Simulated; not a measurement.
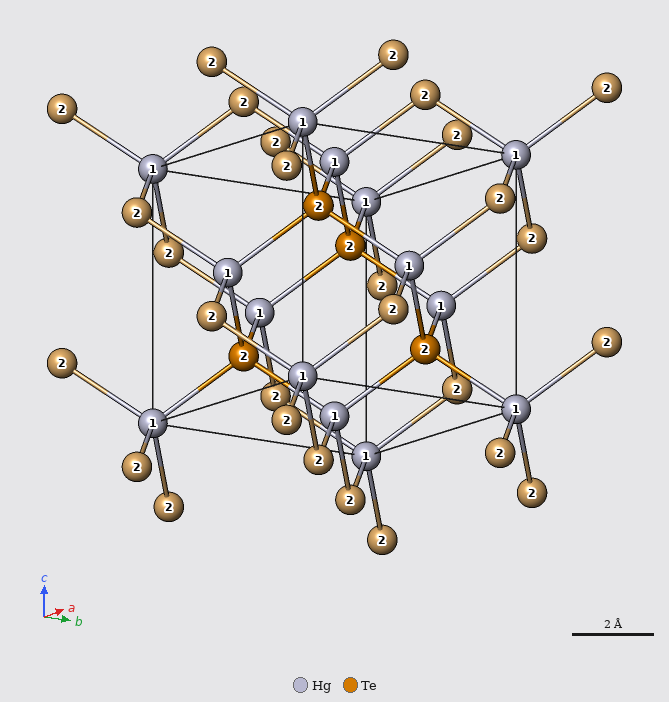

*The structure (ball-and-stick view of the cell 4 times as large as that of the calculation, set on its symmetry axes, seen at an oblique angle; neighbours outside the cell are drawn fainter; atoms are numbered from 1 in the order of the input).*

Near neighbours in the crystal (not all of them lie inside the picture): Hg has 4 Te at 2.82 Å; Te has 4 Hg at 2.82 Å.

# Run report: HgTe, single-point calculation

The run: single-point calculation of HgTe (F-43m, 2 atoms in the cell). Method and program: DFT, PBEsol, PAW with the program's default frozen-core files, scalar-relativistic; levels and slopes on a fine mesh, independent-particle optical spectra, no spin polarisation.

The structure derives from an entry of the Crystallography Open Database. It belongs to a series of runs on one base structure; here: PAW files in place of LAPW. Figures and captions count atoms from 1; the log counts them from 0 in places.

**Log**
```
Engine: dft, aarch64-unknown-linux-gnu
Pseudopotentials: kind: paw
Pseudopotential: Hg, paw, valence charge 20, recommended cutoff 420 eV (normal), Hg.paw
Pseudopotential: Te, paw, valence charge 16, recommended cutoff 420 eV (normal), Te.paw
Functional definition: PBEsol
  exchange = pbesol_x
  correlation = pbesol_c
Crystal: 2 atoms, lattice volume = 68.968 Å³
Basis set: ecut = 420 eV, 1363 PW (Γ), exchange–correlation on 64×64×64 points (8 copies of the dense FFT grid, shifted against one another)
Bands: 22, of which v1, the nominal top of the filled ones, is band 18 counted from 1 (17 counted from 0)
Symmetry: 24 space group operations
Space group: F-43m (ITA 216), of the structure as read, at distance tolerance 4.1e-5 Å
k-points: 47 of 1000 (time reversal used)
Non-local potential: Hg, projectors of the file, l = 0: 3, l = 1: 2, l = 2: 2, l = 3: 1
Non-local potential: Te, projectors of the file, l = 0: 2, l = 1: 2, l = 2: 2, l = 3: 2
PAW form: soft (Blöchl's): semilocal exchange-correlation on the pseudo side does not see the compensation charge
PAW frozen core: Hg, regenerated for the run's functional, and the local potential with it (the file was generated under x = pbe(κ = 0.804, μ = 0.2195149727645171), c = pbe(β = 0.06672455060314922))
PAW frozen core: Te, regenerated for the run's functional, and the local potential with it (the file was generated under x = pbe(κ = 0.804, μ = 0.2195149727645171), c = pbe(β = 0.06672455060314922))
PAW one-centre angular grid: Hg, 590 points (default); XC on 64 Gauss nodes
PAW one-centre angular grid: Te, 590 points (default); XC on 64 Gauss nodes
Initial density: superposition of atomic densities (neutral atoms: chi_scale 0, normalization atom), corrected by the library's trained network
Initial wavefunctions: pseudopotential atomic-orbital guess
Functional: x = pbesol(κ = 0.804, μ = 0.12345679012345678), c = pbesol(β = 0.046)
SCF iter   1: F=—  HF=-20569.817624 eV  |F-HF|=—  |Δ(HF+E_count)|=         —  Δρ=2.70e-3  dr2=8.03e-3  ethr=1.77e-3  ⟨swp⟩=5.9  Hψ=4813  notcnv=0
preconditioner: auto → none  [insulator: Δε(μ)=0.472 eV  Ē_g=10.434 eV  σ=0.100 eV  W_gap=0.82  n_scr=14 (ndim 8)  ℏωp=19.0 eV  f_vac=0.187  D(μ)=0.04/eV (n_scr^D=0)  ε∞_Penn≈4.3]
SCF iter   2: F=—  HF=-20569.815385 eV  |F-HF|=—  |Δ(HF+E_count)|=   2.24e-3  Δρ=8.16e-4  dr2=3.08e-4  ethr=2.23e-5  ⟨swp⟩=2.9  Hψ=2174  notcnv=0
SCF iter   3: F=—  HF=-20569.815617 eV  |F-HF|=—  |Δ(HF+E_count)|=   2.31e-4  Δρ=4.10e-4  dr2=7.39e-5  ethr=8.56e-7  ⟨swp⟩=2.0  Hψ=1400  notcnv=0
SCF iter   4: F=—  HF=-20569.815693 eV  |F-HF|=—  |Δ(HF+E_count)|=   7.64e-5  Δρ=1.63e-4  dr2=2.10e-5  ethr=2.05e-7  ⟨swp⟩=2.0  Hψ=1465  notcnv=0
SCF iter   5: F=—  HF=-20569.815688 eV  |F-HF|=—  |Δ(HF+E_count)|=   5.34e-6  Δρ=2.04e-5  dr2=1.68e-7  ethr=5.82e-8  ⟨swp⟩=2.0  Hψ=1411  notcnv=0
SCF iter   6: F=—  HF=-20569.815688 eV  |F-HF|=—  |Δ(HF+E_count)|=   6.49e-7  Δρ=3.19e-6  dr2=6.11e-9  ethr=4.68e-10  ⟨swp⟩=2.0  Hψ=1467  notcnv=0
SCF iter   7: F=—  HF=-20569.815688 eV  |F-HF|=—  |Δ(HF+E_count)|=   7.13e-9  Δρ=5.28e-7  dr2=1.26e-10  ethr=1.70e-11  ⟨swp⟩=2.1  Hψ=1848  notcnv=0
SCF iter   8: F=-20569.815688 eV  HF=-20569.815688 eV  |F-HF|=3.64e-12  |Δ(HF+E_count)|=  3.38e-10  Δρ=7.07e-8  dr2=2.64e-12  ethr=1.00e-12  ⟨swp⟩=7.2  Hψ=4894  notcnv=0
SCF 1 converged in 8 iterations: F = -20569.815688 eV  dr2 = 2.64e-12
  greatest PAW one-centre occupation: 1.000 electrons in one spin orbital (limit 2), on the Hg atom at site 0 (counted from 0), in its partial waves of l = 0
```

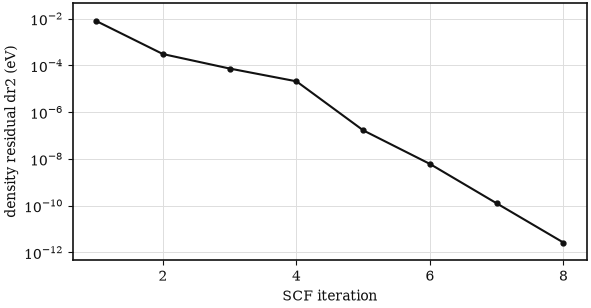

*Convergence of the self-consistent field: density residual dr2 against the SCF iteration.*

The residual falls at every step.

```
NSCF: frozen V_eff on 145 k-points
Optics k sum: 0 of 145 k-points
Optics k sum: 8 of 145 k-points
Optics k sum: 15 of 145 k-points
Optics k sum: 22 of 145 k-points
Optics k sum: 29 of 145 k-points
Optics k sum: 37 of 145 k-points
Optics k sum: 44 of 145 k-points
Optics k sum: 51 of 145 k-points
Optics k sum: 58 of 145 k-points
Optics k sum: 66 of 145 k-points
Optics k sum: 73 of 145 k-points
Optics k sum: 80 of 145 k-points
Optics k sum: 87 of 145 k-points
Optics k sum: 95 of 145 k-points
Optics k sum: 102 of 145 k-points
Optics k sum: 109 of 145 k-points
Optics k sum: 116 of 145 k-points
Optics k sum: 124 of 145 k-points
Optics k sum: 131 of 145 k-points
Optics k sum: 138 of 145 k-points
Optics k sum: 145 of 145 k-points
Optics k sum: 0 of 145 k-points
Optics k sum: 8 of 145 k-points
Optics k sum: 15 of 145 k-points
Optics k sum: 22 of 145 k-points
Optics k sum: 29 of 145 k-points
Optics k sum: 37 of 145 k-points
Optics k sum: 44 of 145 k-points
Optics k sum: 51 of 145 k-points
Optics k sum: 58 of 145 k-points
Optics k sum: 66 of 145 k-points
Optics k sum: 73 of 145 k-points
Optics k sum: 80 of 145 k-points
Optics k sum: 87 of 145 k-points
Optics k sum: 95 of 145 k-points
Optics k sum: 102 of 145 k-points
Optics k sum: 109 of 145 k-points
Optics k sum: 116 of 145 k-points
Optics k sum: 124 of 145 k-points
Optics k sum: 131 of 145 k-points
Optics k sum: 138 of 145 k-points
Optics k sum: 145 of 145 k-points
Optics k sum: 0 of 145 k-points
Optics k sum: 8 of 145 k-points
Optics k sum: 15 of 145 k-points
Optics k sum: 22 of 145 k-points
Optics k sum: 29 of 145 k-points
Optics k sum: 37 of 145 k-points
Optics k sum: 44 of 145 k-points
Optics k sum: 51 of 145 k-points
Optics k sum: 58 of 145 k-points
Optics k sum: 66 of 145 k-points
Optics k sum: 73 of 145 k-points
Optics k sum: 80 of 145 k-points
Optics k sum: 87 of 145 k-points
Optics k sum: 95 of 145 k-points
Optics k sum: 102 of 145 k-points
Optics k sum: 109 of 145 k-points
Optics k sum: 116 of 145 k-points
Optics k sum: 124 of 145 k-points
Optics k sum: 131 of 145 k-points
Optics k sum: 138 of 145 k-points
Optics k sum: 145 of 145 k-points
Optics k sum: 0 of 145 k-points
Optics k sum: 8 of 145 k-points
Optics k sum: 15 of 145 k-points
Optics k sum: 22 of 145 k-points
Optics k sum: 29 of 145 k-points
Optics k sum: 37 of 145 k-points
Optics k sum: 44 of 145 k-points
Optics k sum: 51 of 145 k-points
Optics k sum: 58 of 145 k-points
Optics k sum: 66 of 145 k-points
Optics k sum: 73 of 145 k-points
Optics k sum: 80 of 145 k-points
Optics k sum: 87 of 145 k-points
Optics k sum: 95 of 145 k-points
Optics k sum: 102 of 145 k-points
Optics k sum: 109 of 145 k-points
Optics k sum: 116 of 145 k-points
Optics k sum: 124 of 145 k-points
Optics k sum: 131 of 145 k-points
Optics k sum: 138 of 145 k-points
Optics k sum: 145 of 145 k-points
NSCF: frozen V_eff on 145 k-points
output.optics: what the bands over the 57 summed would add to eps1, eps2 and the energy-loss function is held between a lower and an upper bound (6 Lanczos steps). eps1, eps2 and their loss function (loss_summed_bands) are given on every row as the summed bands alone make them. Along an axis, on a row where the two bounds hold the loss function to about 1 % of the greater of itself and 0.5 % of |1/eps|, its cell (loss_completed) is given, with the completed eps1 and eps2 that it is formed of (a cell that is left empty reads nan in the table and null in the record). The two bounds hold it so along every axis on all 100 rows up to 20.000 eV. The run works to bound the rows up to 20.000 eV and no higher ones: a peak of the loss function over that energy may be left empty with no warning. To have the run work for it, set output.optics.bands.spectra_wanted_up_to to a higher energy. perfect_screening_sum, loss_f_sum_n_eff and, beside carriers, perfect_screening_limit are those of loss_summed_bands: over the bounded function the two sums would run over rows that are not all bounded, and lack what the bands left out lay past the top of the energy grid. Bounded is said of the bands left out alone, which are those that the basis at basis.ecutwfc holds: it says nothing of that cutoff, of the k-point mesh, of what the sum inside its cells errs by (eps2_relative_error), of the factors of all_electron_strengths, nor of how far the SCF is converged. The bands left out are taken at the k-points, and what their mean over the points' cells stands off that by is in neither bound: the run's estimate of it, which the test of a row counts in, is 0.01 % of |eps| at the most among the values given; where the mean stood off by over 0.5 % the points' spread read 0.1 to 3 times that
SCF converged after 8 iterations
Free energy (F): -20569.815688 eV
Harris-Foulkes:  -20569.815688 eV  (|F-HF|=3.64e-12)
Internal energy: -20569.813692 eV  (E = F + TS)
E sigma→0 (E₀):  -20569.814690 eV
Entropy (-TS):   -0.001996 eV (-0.998 meV/atom)
Fermi energy:    8.446577 eV
--- Per-component energies (eV) ---
  E_band       = -785.425449
  E_kinetic    = 784.156036
  E_local      = -4854.442580  (includes V_loc(G=0)·N_el)
  E_nonlocal   = -231.610704
  E_hartree    = 2352.609471
  E_xc         = -341.854096
  E_vxc        = -365.274200  (∫ρ·V_xc dr)
  E_paw        = -14385.277515  (= ΣΔE_a)
  E_vpaw       = -823.473530  (= ΣTr[D̂ρ^β])
  E_aug_tail   = 0.000715  (compensation charges beyond the density's cutoff)
  E_ewald      = -3894.098484
  E_core_change = 0.703466  (= ΣΔE_core)
  E_smearing   = -0.001996  (= −TS)
  E_closure    = 0.000000  (closes the sum)
  Σ components = -20569.815688   (vs F -20569.815688, Δ=0.00e0)
--- Forces (eV/Å), atoms counted from 1 ---
  atom   1  Hg    -0.00000000     0.00000000    -0.00000000
  atom   2  Te     0.00000000    -0.00000000    -0.00000000
  max |Σ_I F_I| component: 8.79e-17 eV/Å
--- Stress (GPa, compression-positive) ---
       -0.000772      -0.000000      -0.000000
       -0.000000      -0.000772       0.000000
        0.000000       0.000000      -0.000772
  P = ⅓ Tr σ = -0.0008 GPa (-0.008 kbar)
--- Band table (eV; the first three rows and the last of 47) ---
  k-point 0: bands = ["-106.6112", "-55.0103", "-55.0103", "-55.0103", "-28.3752", "-28.3752", "-28.3752", "-28.3676", "-28.3676", "-3.6260", "1.0294", "1.0294", "1.0294", "1.5395", "1.5395", "7.3981", "8.2466", "8.2466", "8.2466", "12.4853", "12.4853", "12.4853"]
  k-point 1: bands = ["-106.6112", "-55.0103", "-55.0103", "-55.0103", "-28.3752", "-28.3752", "-28.3752", "-28.3675", "-28.3675", "-3.5778", "1.0430", "1.0430", "1.0466", "1.5381", "1.5381", "6.6408", "8.1352", "8.1352", "8.7293", "12.3559", "12.6366", "12.6366"]
  k-point 2: bands = ["-106.6112", "-55.0103", "-55.0103", "-55.0103", "-28.3753", "-28.3751", "-28.3751", "-28.3675", "-28.3675", "-3.4474", "1.0768", "1.0768", "1.1154", "1.5369", "1.5369", "5.4837", "7.8713", "7.8713", "9.0423", "12.6470", "12.9610", "12.9610"]
  k-point 46: bands = ["-106.6112", "-55.0103", "-55.0103", "-55.0103", "-28.3756", "-28.3751", "-28.3747", "-28.3675", "-28.3672", "-2.8837", "1.2415", "1.2940", "1.4522", "1.5354", "2.1067", "2.8341", "5.7002", "5.7897", "11.1487", "12.2991", "14.0465", "14.5429"]
--- Fermi surface from the table of eigenstates not read: on its mesh, or on one of the eight of every second point, the electrons fill whole bands (an insulator's do; a metal wants a denser output.eigenstates.nscf_kmesh) ---
```

This output came from the following input.

**The input**
```yaml
crystal:
  lattice:
    - [0.0, 3.25491477437, 3.25491477437]
    - [3.25491477437, 0.0, 3.25491477437]
    - [3.25491477437, 3.25491477437, 0.0]
  atoms:
    - { symbol: Hg, position: [0.0, 0.0, 0.0] }
    - { symbol: Te, position: [0.75, 0.75, 0.75] }
kpoints:
  mp_grid: { grid: [10, 10, 10] }
scf:
  occupations: { method: fermi_dirac, width: 0.1 }
hamiltonian:
  xc: pbesol
  pseudopotentials: { kind: paw }
output:
  forces: true
  stress: true
  eigenvalues: true
  eigenstates:
    nscf_kmesh: { grid: [16, 16, 16] }
    de_dk: true
    e_range: [-14, 14]
  optics:
    e_range: [0, 20]
    de: 0.2
    sigma: 0.2
    bands: { spectra_wanted_up_to: 20 }
    nscf_kmesh: { grid: [16, 16, 16] }
    drude_damping: 0.05
checkpoint:
  write: ck
  write_wavefunctions: false
```

Run as:
```bash
dft run input.yaml --threads 1 --pin off --max-ram 3072MiB --backend cpu --events-out ev --progress --plain --runs-dir out
```

**Key numbers**

```json
{"quantity": "outcome", "value": "converged"}
{"quantity": "space group (tolerance 0.01 Å)", "value": "F-43m (216)"}
{"quantity": "electrons treated", "value": "36"}
{"quantity": "free energy", "value": "−20569.8157 eV"}
{"quantity": "Fermi energy", "value": "8.447 eV"}
{"quantity": "pressure", "value": "0.00 GPa"}
{"quantity": "largest force (length of the vector)", "value": "under 0.001 eV/Å"}
{"quantity": "hardware", "value": "1 thread of Arm Neoverse V1, 24 GiB of memory available, shared host"}
{"quantity": "wall time", "value": "7.2 min"}
{"quantity": "peak memory", "value": "1.3 GiB"}
```

The program warns: the optical spectrum is taken on partly filled bands. Spin–orbit coupling is left out, which matters for Hg.
